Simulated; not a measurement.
# Lattice vibrations of Lu along high-symmetry lines

Lu (space group P6₃/mmc, No. 194); a = 3.505 Å and c = 5.463 Å. The plot shows phonons computed with PBE by density-functional perturbation theory on 3 × 3 × 3 wavevectors, at the computed lattice constants. The density of states is smoothed a little.

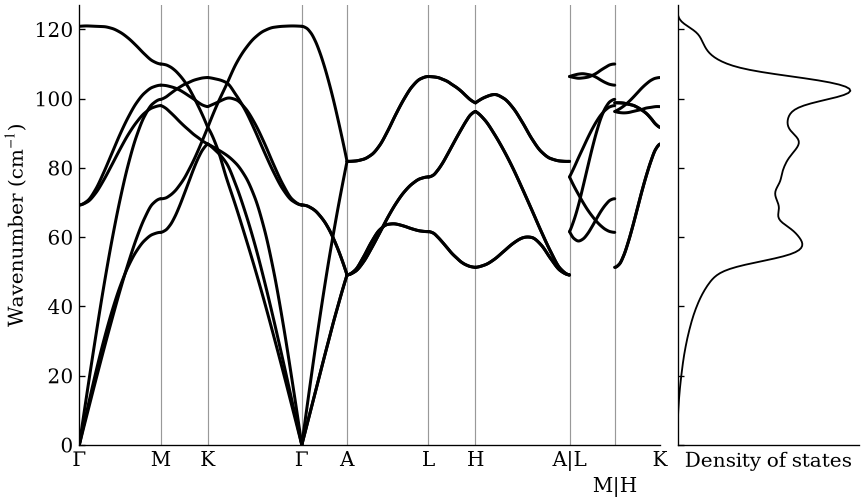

**How many atoms does the primitive cell hold, judging by the number of branches?** Two: there are 6 branches, three for each atom.

**What do the slopes of the acoustic branches at Γ tell?** Next to Γ, towards M, the slopes of the three acoustic branches are 1.7, 1.9 and 2.9 km/s; these are the speeds of sound in that direction.

**Which of the acoustic branches coincide along a line from Γ?** Along Γ–A, for example, the two lowest branches coincide: they are the transverse acoustic pair, which reaches 49.1 cm⁻¹ at A.

**What is the highest frequency on the path, in cm⁻¹ and in THz?** 121 cm⁻¹, which is 3.63 THz.

Measured cost: 8.2 min on 4 threads of Intel Xeon Platinum 8559C (Emerald Rapids), shared host (DFPT phonons and electron-phonon coupling, PBE, Lu, 2 atoms, k-mesh 12×12×6, cutoff 420 eV, q-mesh 3×3×3, dense mesh 18×18×12).
